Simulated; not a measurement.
## Run report: C2H5B, single-point calculation

- system: C2H5B
- method: RKS PBE-D4/def2-TZVPP

The geometry comes from this level: PBE0-D4/def2-TZVP.

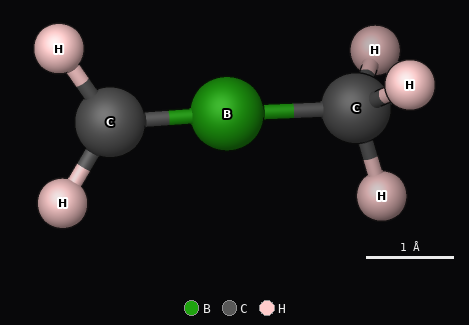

Figure 1. The input geometry (ball-and-stick view, seen at a tilt). Bond lengths as drawn: B–C 1.38 to 1.52 Å and C–H 1.09 to 1.10 Å.

The input:
```yaml
crystal:
  periodic: [false, false, false]
  atoms:
    - {symbol: B, position_ang: [-0.107500, 0.311673, 0.438305]}
    - {symbol: C, position_ang: [-0.455301, 1.363726, -0.384118]}
    - {symbol: C, position_ang: [0.234340, -0.868961, 1.339086]}
    - {symbol: H, position_ang: [-1.432182, 1.437118, -0.851743]}
    - {symbol: H, position_ang: [0.225435, 2.177909, -0.611927]}
    - {symbol: H, position_ang: [-0.653929, -1.513909, 1.364973]}
    - {symbol: H, position_ang: [1.057290, -1.476511, 0.955716]}
    - {symbol: H, position_ang: [0.444791, -0.575763, 2.370048]}
basis:
  gaussian: {orbitals: def2-TZVPP}
hamiltonian: {xc: pbe, dispersion: d4}
```

Run as:
```bash
dft run in.yaml --threads 4 --pin off --events-out ev --progress --plain --max-ram 9574MiB
```

What the program printed:
```
Functional definition: PBE
  name "PBE"
  cite "Perdew, Burke & Ernzerhof, Phys. Rev. Lett. 77, 3865 (1996) doi:10.1103/PhysRevLett.77.3865"
  parent pbe
  parameter kappa = 0.804
  parameter beta = 0.06672455060314922
  exchange = pbe_x(kappa = kappa, mu = beta*pi^2/3)
  correlation = pbe_c(beta = beta)
824 factors; their error is unknown
mean field evaluation 1: about -2811.5050 eV, gradient 8.3e1 eV
mean field evaluation 2: about -2792.4195 eV, gradient 1.0e2 eV
mean field evaluation 4: about -2826.6094 eV, gradient 1.6e1 eV
mean field evaluation 8: about -2827.2481 eV, gradient 1.6e-1 eV
mean field evaluation 16: about -2827.2311 eV, gradient 1.3e-4 eV
mean field -2827.23114053 eV, -103.8988280483 hartree, gradient 2.3e-5 eV, S^2 0.000000; 0 other end points of the search recorded, 0 dependent functions left out
reference -2827.23117965 eV, -103.8988294861 hartree; 11, 11 occupied and 152, 152 virtual orbitals, 824 factors
Total energy: -2827.33053068 eV, -103.9024805689 hartree
```

Summary:

```tsv
quantity	value
outcome	converged
total energy	−2827.3305 eV
mean-field energy	−2827.2312 eV
dispersion energy	−0.0994 eV
SCF solution under orbital rotations	stable
hardware	4 threads of Arm Neoverse V1, 23 GiB of memory available, shared host
wall time	0.75 s (CPU time 2.5 s)
peak memory	0.46 GiB
```
